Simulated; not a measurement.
# N2H4 (triplet): correlated methods under varied settings at distance N1–H4 along a hydrogen transfer = 1.406 Å

Aim: run N2H4 (triplet) at one geometry under a spread of methods and options, and see what each costs and gives.

Program: an electronic-structure code, Gaussian basis. Level of theory: the settings change from run to run. These are calculated values, not measurements.

8 further runs of the same task are left out: 7 that didn't finish, 1 set aside as unsound or not needed.

## 1. The geometry

The geometry derives from fragments relaxed apart (PBE0/def2-TZVP) and kept rigid, so it is no stationary point. A hydrogen atom is moved between rigid fragments.

6 atoms, charge 0, spin multiplicity 3.

Atoms are counted from 1 here; the program's logs count them from 0.

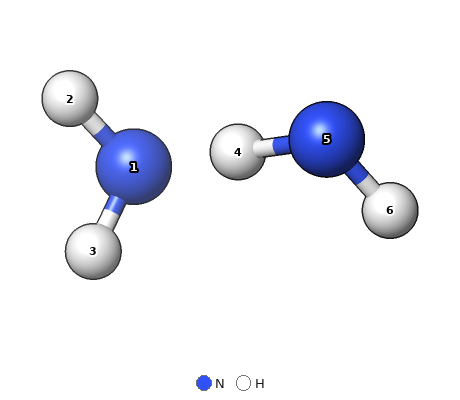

The geometry (nitrogen blue, hydrogen white); atoms are numbered from 1 in the order of the file.

## 2. HF/6-31G

File in.yaml:

```yaml
crystal:
  periodic: [false, false, false]
  atoms:
    - {symbol: N, position_ang: [-1.253612, 0.013798, -0.027687]}
    - {symbol: H, position_ang: [-1.550892, 0.981632, -0.027687]}
    - {symbol: H, position_ang: [-1.550892, -0.388500, 0.852572]}
    - {symbol: H, position_ang: [0.152388, 0.013798, -0.027687]}
    - {symbol: N, position_ang: [1.349388, 0.013798, -0.027687]}
    - {symbol: H, position_ang: [1.618469, -0.990428, -0.027687]}
basis:
  gaussian: {orbitals: 6-31G}
magnetization: {spin_polarized: false, initial_magnetization: 2}
hamiltonian: {xc: hf}
scf: {lower_state_search: off}
output: {orbitals: {seedname: orbitals}}
```

Launch:

```sh
$ dft run in.yaml --threads 1 --pin off --events-out ev --progress --plain --max-ram 2393MiB
```

Standard output:

```text
Functional definition: HF
  name "HF"
  cite "Fock, Z. Phys. 61, 126 (1930) doi:10.1007/BF01340294"
  parent pbe
  exchange = exact_x
  correlation = 0
these checks for a lower state are left out or cut short: stability, starts, cluster_reference, orbital_swaps, neighbouring_geometries, increment
392 factors; integrals over basis functions are off by at most 2.9e-4 eV
mean field evaluation 1: about -3019.5599 eV, gradient 2.1e1 eV
mean field evaluation 2: about -3019.5577 eV, gradient 2.1e1 eV
mean field evaluation 4: about -3020.9036 eV, gradient 2.9e0 eV
mean field evaluation 8: about -3021.1692 eV, gradient 7.5e-1 eV
mean field evaluation 16: about -3021.2005 eV, gradient 1.7e-6 eV
mean field -3021.20048586 eV, -111.0270700120 hartree, gradient 2.0e-6 eV, S^2 2.000000; 0 other end points of the search recorded, 0 dependent functions left out
reference -3021.20048586 eV, -111.0270700120 hartree; 10, 8 occupied and 16, 18 virtual orbitals, 392 factors
Total energy: -3021.20048586 eV, -111.0270700120 hartree
Checks for a lower state left out: stability, starts, cluster_reference, orbital_swaps, neighbouring_geometries, increment
```

Run time: 0.15 s. Hardware: 1 thread of Intel Xeon 6975P-C, shared host.

## 3. CASSCF(14,8)/STO-3G

in.yaml: that of step 2 with these lines changed.

```diff
@@ -10,6 +10,4 @@
 basis:
-  gaussian: {orbitals: 6-31G}
+  gaussian: {orbitals: STO-3G}
 magnetization: {spin_polarized: false, initial_magnetization: 2}
-hamiltonian: {xc: hf}
-scf: {lower_state_search: off}
-output: {orbitals: {seedname: orbitals}}
+correlation: {active_space: {window: {electrons: 14, orbitals: 8}}}
```

The command is unchanged.

Standard output:

```text
Functional definition: HF
  name "HF"
  cite "Fock, Z. Phys. 61, 126 (1930) doi:10.1007/BF01340294"
  parent pbe
  exchange = exact_x
  correlation = 0
176 factors; integrals over basis functions are off by at most 3.6e-5 eV
mean field evaluation 1: about -2982.6905 eV, gradient 9.5e0 eV
mean field evaluation 2: about -2982.7589 eV, gradient 9.6e0 eV
mean field evaluation 4: about -2983.3338 eV, gradient 1.6e0 eV
mean field evaluation 8: about -2983.4640 eV, gradient 2.4e-1 eV
mean field evaluation 16: about -2981.2209 eV, gradient 5.4e0 eV
mean field -2983.46435066 eV, -109.6402926220 hartree, gradient 1.0e-6 eV, S^2 2.000000; 2 other end points of the search recorded, 0 dependent functions left out
reference -2983.46435066 eV, -109.6402926220 hartree; 10, 8 occupied and 4, 6 virtual orbitals, 176 factors
state -2983.46488252 eV, -109.6403121673 hartree
Total energy: -2983.46488252 eV, -109.6403121673 hartree
```

It took 0.12 s on 1 thread of Intel Xeon 6975P-C, shared host.

From the report: 64 determinants; active occupations 2.00, 2.00, 2.00, 2.00, 2.00, 2.00, 1.00, 1.00.

## 4. MRCISD+Q(4,3)/6-31G

in.yaml: that of step 3 with these lines changed.

```diff
@@ -10,4 +10,5 @@
 basis:
-  gaussian: {orbitals: STO-3G}
+  gaussian: {orbitals: 6-31G, fitting: {mean_field: def2-universal-jkfit}}
 magnetization: {spin_polarized: false, initial_magnetization: 2}
-correlation: {active_space: {window: {electrons: 14, orbitals: 8}}}
+correlation: {method: fic_mrcisd_q, electrons: valence, active_space: {window: {electrons: 4, orbitals: 3}}}
+accuracy: high
```

Same command.

Standard output:

```text
Functional definition: HF
  name "HF"
  cite "Fock, Z. Phys. 61, 126 (1930) doi:10.1007/BF01340294"
  parent pbe
  exchange = exact_x
  correlation = 0
226 factors; integrals over basis functions are off by at most 2.9e-2 eV
mean field evaluation 1: about -3019.5575 eV, gradient 2.1e1 eV
mean field evaluation 2: about -3020.4577 eV, gradient 1.4e1 eV
mean field evaluation 4: about -3021.0115 eV, gradient 2.7e0 eV
mean field evaluation 8: about -3021.1897 eV, gradient 4.6e-1 eV
mean field evaluation 16: about -3021.1966 eV, gradient 3.5e-1 eV
mean field -3021.19995505 eV, -111.0270505052 hartree, gradient 2.7e-8 eV, S^2 2.000000; 4 other end points of the search recorded, 0 dependent functions left out
reference -3021.19995505 eV, -111.0270505052 hartree; 10, 8 occupied and 16, 18 virtual orbitals, 226 factors
state -3021.19995505 eV, -111.0270505052 hartree
contracted CI cycle   1: correlation 0.00000000 eV, 0.0000000000 hartree, residual 2.05e1 eV
contracted CI cycle   2: correlation -5.30419522 eV, -0.1949255788 hartree, residual 3.46e0 eV
contracted CI cycle   3: correlation -5.51155750 eV, -0.2025460022 hartree, residual 1.05e0 eV
contracted CI cycle   4: correlation -5.53086398 eV, -0.2032555025 hartree, residual 2.73e-1 eV
contracted CI cycle   5: correlation -5.53254869 eV, -0.2033174142 hartree, residual 1.07e-1 eV
contracted CI cycle   6: correlation -5.53280104 eV, -0.2033266879 hartree, residual 4.40e-2 eV
contracted CI cycle   7: correlation -5.53284128 eV, -0.2033281668 hartree, residual 1.39e-2 eV
contracted CI cycle   8: correlation -5.53284509 eV, -0.2033283066 hartree, residual 4.70e-3 eV
contracted CI cycle   9: correlation -5.53284553 eV, -0.2033283230 hartree, residual 1.80e-3 eV
contracted CI cycle  10: correlation -5.53284561 eV, -0.2033283259 hartree, residual 8.04e-4 eV
contracted CI cycle  11: correlation -5.53284563 eV, -0.2033283265 hartree, residual 3.54e-4 eV
contracted CI cycle  12: correlation -5.53284563 eV, -0.2033283266 hartree, residual 1.21e-4 eV
contracted CI cycle  13: correlation -5.53284563 eV, -0.2033283266 hartree, residual 3.88e-5 eV
contracted CI cycle  14: correlation -5.53284563 eV, -0.2033283266 hartree, residual 1.18e-5 eV
contracted CI cycle  15: correlation -5.53284563 eV, -0.2033283266 hartree, residual 4.44e-6 eV
contracted CI cycle  16: correlation -5.53284563 eV, -0.2033283266 hartree, residual 1.99e-6 eV
state -3021.19995505 eV, -111.0270505052 hartree; corrected -3027.21293301 eV, -111.2480233694 hartree
WARN: 1 active orbitals are nearly empty or full. The corrections depend on them more than the energy does, and are more stable in an active space without them
Total energy: -3027.21293301 eV, -111.2480233694 hartree
```

Run time: 0.42 s. Hardware: 1 thread of Intel Xeon 6975P-C, shared host.

From the report: 9 determinants; active occupations 2.00, 1.00, 1.00. The report marks this result as in doubt.

## 5. CCSD on UHF/6-31G*

in.yaml: that of step 4 with these lines changed.

```diff
@@ -10,5 +10,4 @@
 basis:
-  gaussian: {orbitals: 6-31G, fitting: {mean_field: def2-universal-jkfit}}
-magnetization: {spin_polarized: false, initial_magnetization: 2}
-correlation: {method: fic_mrcisd_q, electrons: valence, active_space: {window: {electrons: 4, orbitals: 3}}}
-accuracy: high
+  gaussian: {orbitals: "6-31G*"}
+magnetization: {spin_polarized: true, initial_magnetization: 2}
+correlation: {method: ccsd, electrons: outside_noble_gas}
```

Launched as before.

Standard output:

```text
Functional definition: HF
  name "HF"
  cite "Fock, Z. Phys. 61, 126 (1930) doi:10.1007/BF01340294"
  parent pbe
  exchange = exact_x
  correlation = 0
401 factors; integrals over basis functions are off by at most 9.9e-4 eV
mean field evaluation 1: about -3020.6457 eV, gradient 1.7e1 eV
mean field evaluation 2: about -3020.6457 eV, gradient 1.7e1 eV
mean field evaluation 4: about -3022.4432 eV, gradient 2.8e0 eV
mean field evaluation 8: about -3022.6249 eV, gradient 3.4e-1 eV
mean field evaluation 16: about -3022.6367 eV, gradient 2.9e-6 eV
mean field evaluation 32: about -3022.3719 eV, gradient 2.3e0 eV
mean field evaluation 64: about -3021.1259 eV, gradient 2.9e0 eV
mean field -3022.63667326 eV, -111.0798489255 hartree, gradient 2.9e-6 eV, S^2 2.052540; 3 other end points of the search recorded, 0 dependent functions left out
determinant -3022.63667326 eV, -111.0798489255 hartree, with singles and doubles -3031.31461168 eV, -111.3987572803 hartree
determinant -3020.39201235 eV, -110.9973591586 hartree, with singles and doubles -3029.00662503 eV, -111.3139403353 hartree
2 core orbitals not correlated: weight in the atoms' cores, before any rotation towards them, 1.000 or more for the frozen orbitals, at most 0.000 for the correlated occupied ones
reference -3022.63667326 eV, -111.0798489255 hartree; 8, 6 occupied and 28, 30 virtual orbitals, 401 factors
second order -7.65782584 eV of doubles, -0.00000000 eV of singles
cycle   1  -8.67862144 eV  change   -6.8e-4 eV  update   3.9e-3
cycle   2  -8.68138042 eV  change   -2.8e-3 eV  update   3.0e-3
cycle   3  -8.68152949 eV  change   -1.5e-4 eV  update   2.2e-3
cycle   4  -8.68186621 eV  change   -3.4e-4 eV  update   1.0e-3
cycle   5  -8.68350510 eV  change   -1.6e-3 eV  update   5.7e-4
cycle   6  -8.68417572 eV  change   -6.7e-4 eV  update   3.7e-4
cycle   7  -8.68337623 eV  change    8.0e-4 eV  update   1.7e-4
cycle   8  -8.68324267 eV  change    1.3e-4 eV  update   4.6e-5
cycle   9  -8.68325535 eV  change   -1.3e-5 eV  update   1.4e-5
Total energy: -3031.31992861 eV, -111.3989526739 hartree
```

Wall time 1.1 s (1 thread of Intel Xeon 6975P-C, shared host).

From the report: ⟨S²⟩ of the determinant 2.053 (pure triplet: 2.00); correlation -8.6833 eV; T1 0.024; largest double amplitude 0.06.

## 6. CCSD(T)/def2-mTZVP

in.yaml: that of step 5 with these lines changed.

```diff
@@ -10,4 +10,5 @@
 basis:
-  gaussian: {orbitals: "6-31G*"}
-magnetization: {spin_polarized: true, initial_magnetization: 2}
-correlation: {method: ccsd, electrons: outside_noble_gas}
+  gaussian: {orbitals: def2-mTZVP, point_charges: [{charge: 1.00, position_ang: [4.860, -0.930, -0.669]}]}
+magnetization: {spin_polarized: false, initial_magnetization: 2}
+hamiltonian: {xc: {name: r2SCAN}}
+correlation: {method: ccsd_t, electrons: valence}
```

Launched as before.

Standard output:

```text
Functional definition: r2SCAN
  name "r2SCAN"
  cite "Furness, Kaplan, Ning, Perdew & Sun, J. Phys. Chem. Lett. 11, 8208 (2020) doi:10.1021/acs.jpclett.0c02405"
  cite "Furness, Kaplan, Ning, Perdew & Sun, J. Phys. Chem. Lett. 11, 9248 (2020) doi:10.1021/acs.jpclett.0c03077"
  parent r2scan
  parameter k0 = 0.174
  parameter k1 = 0.065
  parameter a1 = 4.9479
  exchange = r2scan_x(k0 = k0, k1 = k1, a1 = a1)
  correlation = r2scan_c
454 factors; integrals over basis functions are off by at most 1.2e-3 eV
mean field evaluation 1: about -3035.2042 eV, gradient 4.8e1 eV
mean field evaluation 2: about -3035.2008 eV, gradient 4.8e1 eV
mean field evaluation 4: about -3040.0847 eV, gradient 5.1e0 eV
mean field evaluation 8: about -3040.1697 eV, gradient 2.3e-1 eV
mean field evaluation 16: about -3040.1700 eV, gradient 8.6e-5 eV
mean field -3040.16997690 eV, -111.7241859500 hartree, gradient 5.8e-6 eV, S^2 2.000000; 0 other end points of the search recorded, 0 dependent functions left out
mean field evaluation 32: about -3024.1843 eV, gradient 3.3e-2 eV
2 core orbitals not correlated: weight in the atoms' cores, before any rotation towards them, 1.000 or more for the frozen orbitals, at most 0.000 for the correlated occupied ones
reference -3023.25274668 eV, -111.1024892061 hartree; 8, 6 occupied and 40, 42 virtual orbitals, 454 factors
second order -8.94637311 eV of doubles, -0.55315893 eV of singles
cycle   1  -9.54629190 eV  change   -4.2e-2 eV  update   8.2e-2
cycle   2  -9.81356416 eV  change   -2.7e-1 eV  update   3.9e-2
cycle   3  -9.93886937 eV  change   -1.3e-1 eV  update   1.2e-2
cycle   4  -9.94919622 eV  change   -1.0e-2 eV  update   5.9e-3
cycle   5  -9.95207289 eV  change   -2.9e-3 eV  update   3.1e-3
cycle   6  -9.95272952 eV  change   -6.6e-4 eV  update   1.6e-3
cycle   7  -9.95326916 eV  change   -5.4e-4 eV  update   7.9e-4
cycle   8  -9.95367149 eV  change   -4.0e-4 eV  update   4.7e-4
cycle   9  -9.95356986 eV  change    1.0e-4 eV  update   2.9e-4
cycle  10  -9.95350715 eV  change    6.3e-5 eV  update   1.9e-4
cycle  11  -9.95358619 eV  change   -7.9e-5 eV  update   1.2e-4
cycle  12  -9.95350803 eV  change    7.8e-5 eV  update   5.2e-5
cycle  13  -9.95352895 eV  change   -2.1e-5 eV  update   2.0e-5
cycle  14  -9.95352153 eV  change    7.4e-6 eV  update   9.9e-6
perturbative correction -0.27389834 eV, -0.0100655784 hartree
Total energy: -3033.48016654 eV, -111.4783399538 hartree
```

It took 3.3 s on 1 thread of Intel Xeon 6975P-C, shared host.

From the report: correlation -10.2274 eV; T1 0.026; largest double amplitude 0.04. The orbitals are Kohn-Sham ones, so correlation energy and T1 don't compare with those on Hartree-Fock orbitals.

## 7. HF/cc-pVDZ

in.yaml: that of step 6 with these lines changed.

```diff
@@ -10,5 +10,7 @@
 basis:
-  gaussian: {orbitals: def2-mTZVP, point_charges: [{charge: 1.00, position_ang: [4.860, -0.930, -0.669]}]}
-magnetization: {spin_polarized: false, initial_magnetization: 2}
-hamiltonian: {xc: {name: r2SCAN}}
-correlation: {method: ccsd_t, electrons: valence}
+  gaussian: {orbitals: cc-pVDZ}
+magnetization: {spin_polarized: true, initial_magnetization: 2}
+hamiltonian: {xc: hf}
+accuracy: high
+scf: {lower_state_search: off}
+output: {forces: true, orbitals: {seedname: orbitals}}
```

The command is unchanged.

Standard output:

```text
Functional definition: HF
  name "HF"
  cite "Fock, Z. Phys. 61, 126 (1930) doi:10.1007/BF01340294"
  parent pbe
  exchange = exact_x
  correlation = 0
these checks for a lower state are left out or cut short: stability, starts, cluster_reference, orbital_swaps, neighbouring_geometries, increment
1050 factors; integrals over basis functions are off by at most 3.0e-9 eV
mean field evaluation 1: about -3021.0703 eV, gradient 1.8e1 eV
mean field evaluation 2: about -3021.1098 eV, gradient 1.8e1 eV
mean field evaluation 4: about -3022.9890 eV, gradient 2.9e0 eV
mean field evaluation 8: about -3023.1953 eV, gradient 3.6e-1 eV
mean field evaluation 16: about -3023.2092 eV, gradient 2.4e-4 eV
mean field -3023.20915659 eV, -111.1008873000 hartree, gradient 2.6e-8 eV, S^2 2.050149; 0 other end points of the search recorded, 0 dependent functions left out
the calculation of the forces begins
reference -3023.20915659 eV, -111.1008873000 hartree; 10, 8 occupied and 38, 40 virtual orbitals, 1050 factors
Total energy: -3023.20915659 eV, -111.1008873000 hartree
Atom 0 at    -1.253612     0.013798    -0.027687 Å, force    -1.338216    -0.473808    -0.642411 eV/Å
Atom 1 at    -1.550892     0.981632    -0.027687 Å, force     0.187355     0.196613     0.292449 eV/Å
Atom 2 at    -1.550892    -0.388500     0.852572 Å, force     0.120050     0.184098     0.281375 eV/Å
Atom 3 at     0.152388     0.013798    -0.027687 Å, force     3.032288    -0.333195    -0.079901 eV/Å
Atom 4 at     1.349388     0.013798    -0.027687 Å, force    -1.435278    -0.219003     0.140729 eV/Å
Atom 5 at     1.618469    -0.990428    -0.027687 Å, force    -0.566199     0.645295     0.007759 eV/Å
Dipole moment:    -0.470529    -0.122113     0.284834 e Å
Checks for a lower state left out: stability, starts, cluster_reference, orbital_swaps, neighbouring_geometries, increment
```

Run time: 0.81 s. Hardware: 1 thread of Intel Xeon 6975P-C, shared host.

From the report: ⟨S²⟩ of the determinant 2.050 (pure triplet: 2.00).

## 8. CCSD(T) on UHF/cc-pVDZ

in.yaml: that of step 7 with these lines changed.

```diff
@@ -12,5 +12,4 @@
 magnetization: {spin_polarized: true, initial_magnetization: 2}
-hamiltonian: {xc: hf}
-accuracy: high
-scf: {lower_state_search: off}
-output: {forces: true, orbitals: {seedname: orbitals}}
+correlation: {method: ccsd_t, electrons: valence}
+scf: {lower_state_search: light}
+output: {forces: true}
```

The command is unchanged.

Standard output:

```text
Functional definition: HF
  name "HF"
  cite "Fock, Z. Phys. 61, 126 (1930) doi:10.1007/BF01340294"
  parent pbe
  exchange = exact_x
  correlation = 0
446 factors; integrals over basis functions are off by at most 1.3e-3 eV
mean field evaluation 1: about -3021.0703 eV, gradient 1.8e1 eV
mean field evaluation 2: about -3021.1097 eV, gradient 1.8e1 eV
mean field evaluation 4: about -3022.9889 eV, gradient 2.9e0 eV
mean field evaluation 8: about -3023.1952 eV, gradient 3.6e-1 eV
mean field evaluation 16: about -3023.2091 eV, gradient 2.4e-4 eV
mean field evaluation 32: about -3023.1790 eV, gradient 9.3e-1 eV
mean field evaluation 64: about -3020.0699 eV, gradient 3.7e0 eV
mean field evaluation 96: about -3014.0890 eV, gradient 1.1e1 eV
mean field -3023.20912504 eV, -111.1008861404 hartree, gradient 5.9e-6 eV, S^2 2.050149; 3 other end points of the search recorded, 0 dependent functions left out
determinant -3023.20912504 eV, -111.1008861404 hartree, with singles and doubles -3032.52337972 eV, -111.4431786865 hartree
determinant -3021.01534807 eV, -111.0202663238 hartree, with singles and doubles -3030.24492799 eV, -111.3594471299 hartree
2 core orbitals not correlated: weight in the atoms' cores, before any rotation towards them, 1.000 or more for the frozen orbitals, at most 0.000 for the correlated occupied ones
reference -3023.20912504 eV, -111.1008861404 hartree; 8, 6 occupied and 38, 40 virtual orbitals, 446 factors
second order -8.25235611 eV of doubles, -0.00000000 eV of singles
cycle   1  -9.31509718 eV  change   -8.4e-4 eV  update   4.1e-3
cycle   2  -9.31806902 eV  change   -3.0e-3 eV  update   3.2e-3
cycle   3  -9.31831431 eV  change   -2.5e-4 eV  update   2.3e-3
cycle   4  -9.31873542 eV  change   -4.2e-4 eV  update   1.1e-3
cycle   5  -9.32054131 eV  change   -1.8e-3 eV  update   6.1e-4
cycle   6  -9.32128039 eV  change   -7.4e-4 eV  update   4.0e-4
cycle   7  -9.32041676 eV  change    8.6e-4 eV  update   1.9e-4
cycle   8  -9.32026032 eV  change    1.6e-4 eV  update   5.4e-5
cycle   9  -9.32027990 eV  change   -2.0e-5 eV  update   1.7e-5
cycle  10  -9.32028221 eV  change   -2.3e-6 eV  update   5.5e-6
cycle  11  -9.32028247 eV  change   -2.6e-7 eV  update   2.1e-6
cycle  12  -9.32028063 eV  change    1.8e-6 eV  update   9.7e-7
cycle  13  -9.32028022 eV  change    4.2e-7 eV  update   4.3e-7
perturbative correction -0.21218418 eV, -0.0077976247 hartree
the calculation of the forces begins
Total energy: -3032.74158943 eV, -111.4511977455 hartree
Atom 0 at    -1.253612     0.013798    -0.027687 Å, force     0.217040    -1.113022    -1.530939 eV/Å
Atom 1 at    -1.550892     0.981632    -0.027687 Å, force    -0.023936     0.984612     0.387147 eV/Å
Atom 2 at    -1.550892    -0.388500     0.852572 Å, force    -0.117944    -0.075150     1.024808 eV/Å
Atom 3 at     0.152388     0.013798    -0.027687 Å, force     0.887547    -0.179304     0.001207 eV/Å
Atom 4 at     1.349388     0.013798    -0.027687 Å, force    -0.600665     0.703498     0.089330 eV/Å
Atom 5 at     1.618469    -0.990428    -0.027687 Å, force    -0.362041    -0.320634     0.028447 eV/Å
Dipole moment:    -0.288033    -0.115578     0.266107 e Å
```

Wall time 8 s (1 thread of Intel Xeon 6975P-C, shared host).

From the report: ⟨S²⟩ of the determinant 2.050 (pure triplet: 2.00); correlation -9.5325 eV; T1 0.025; largest double amplitude 0.04.

(Part 1 of 2 ends here.)
